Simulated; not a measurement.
C2H6InN: single-point calculation

The run: single-point calculation of C2H6InN. Method and program: RKS wB97M-V/def2-TZVP.

The geometry comes from this level: PBE-D4/def2-SVP.

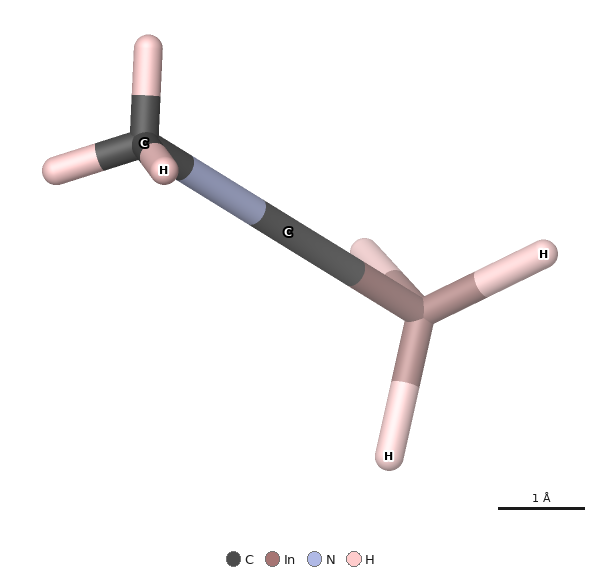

*The structure (stick view, seen at a tilt). Sticks mark near contacts.*

Summary

```csv
quantity,value
outcome,converged
total energy,−8831.7923 eV
SCF solution under orbital rotations,stable
HOMO,−9.35 eV
LUMO,1.30 eV
hardware,"2 threads of Arm Neoverse V1, 23 GiB of memory available, shared host"
wall time,12 s (CPU time 23 s)
peak memory,0.47 GiB
```

Input file
```yaml
crystal:
  periodic: [false, false, false]
  atoms:
    - {symbol: C, position_ang: [-0.001136, 0.000316, -0.243539]}
    - {symbol: C, position_ang: [-0.000653, -0.004946, 2.345052]}
    - {symbol: In, position_ang: [0.000861, 0.005600, -2.645962]}
    - {symbol: N, position_ang: [-0.000816, -0.002094, 0.932399]}
    - {symbol: H, position_ang: [-1.042421, -0.016017, 2.722675]}
    - {symbol: H, position_ang: [0.511370, 0.901680, 2.724354]}
    - {symbol: H, position_ang: [0.529227, -0.902785, 2.720716]}
    - {symbol: H, position_ang: [1.741446, 0.007476, -2.849452]}
    - {symbol: H, position_ang: [-0.870147, 1.512516, -2.849695]}
    - {symbol: H, position_ang: [-0.867742, -1.501757, -2.856537]}
basis:
  gaussian: {orbitals: def2-TZVP, initial_orbitals: start.molden}
hamiltonian: {xc: {name: wB97M-V}}
scf: {omitted_lower_state_checks: [starts]}
output: {orbitals: {seedname: orbitals}}
```

Run as:
```bash
dft run in.yaml --threads 2 --pin off --events-out ev --progress --plain --max-ram 4352MiB
```

What the program printed
```
Functional definition: wB97M-V
  name "wB97M-V"
  cite "Mardirossian & Head-Gordon, J. Chem. Phys. 144, 214110 (2016) doi:10.1063/1.4952647"
  cite "Becke, J. Chem. Phys. 107, 8554 (1997) doi:10.1063/1.475007"
  cite "Vydrov & Van Voorhis, J. Chem. Phys. 133, 244103 (2010) doi:10.1063/1.3521275"
  # Of w^i u^j: cxij and so on, Table III.
  parameter omega = 0.3/bohr
  parameter cx = 0.15
  parameter cx01 = 1.007
  parameter cx10 = 0.259
  parameter css00 = 0.443
  parameter css04 = -1.437
  parameter css10 = -4.535
  parameter css20 = -3.390
  parameter css43 = 4.278
  parameter cos00 = 1.000
  parameter cos10 = 1.358
  parameter cos20 = 2.924
  parameter cos21 = -8.812
  parameter cos60 = -1.390
  parameter cos61 = 9.142
  parameter b = 6.0
  parameter c = 0.01
  gx(w, u) = 1 - cx + cx01*u + cx10*w
  gss(w, u) = css00 + css04*u^4 + css10*w + css20*w^2 + css43*w^4*u^3
  gos(w, u) = cos00 + cos10*w + (cos20 + cos21*u)*w^2 + (cos60 + cos61*u)*w^6
  exchange = spin_sum(e_x_unif_sr(omega)*gx(b97_w, b97_u_x)) + cx*exact_x_sr(omega) + exact_x_lr(omega)
  correlation = spin_sum(e_c_pw_mod_same_spin*gss(b97_w, b97_u_same))
      + integral(e_c_pw_mod_opposite_spin*gos(b97_w_opposite, b97_u_opposite)) + vv10(b, c)
these checks for a lower state are left out or cut short: starts
1203 factors; their error is unknown
317 factors; integrals over basis functions are off by at most 1.2e-5 eV
mean field evaluation 1: about -8831.6723 eV, gradient 9.6e0 eV
mean field evaluation 2: about -8831.7642 eV, gradient 1.3e-1 eV
mean field evaluation 4: about -8831.7922 eV, gradient 4.7e-4 eV
mean field -8831.79218106 eV, -324.5623762501 hartree, gradient 2.4e-5 eV, S^2 0.000000; 0 other end points of the search recorded, 0 dependent functions left out
reference -8831.79226138 eV, -324.5623792020 hartree; 23, 23 occupied and 156, 156 virtual orbitals, 1203 factors
Total energy: -8831.79226138 eV, -324.5623792020 hartree
Checks for a lower state left out: starts
```

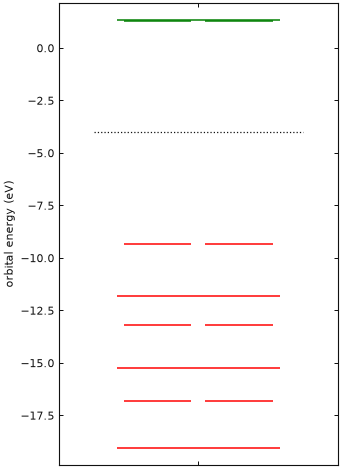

*Orbital energies near the frontier; the dotted line parts filled from empty levels, and levels within 0.02 eV of each other stand side by side.*

Highest filled −9.35 eV, lowest empty 1.30 eV, 10.65 eV apart.
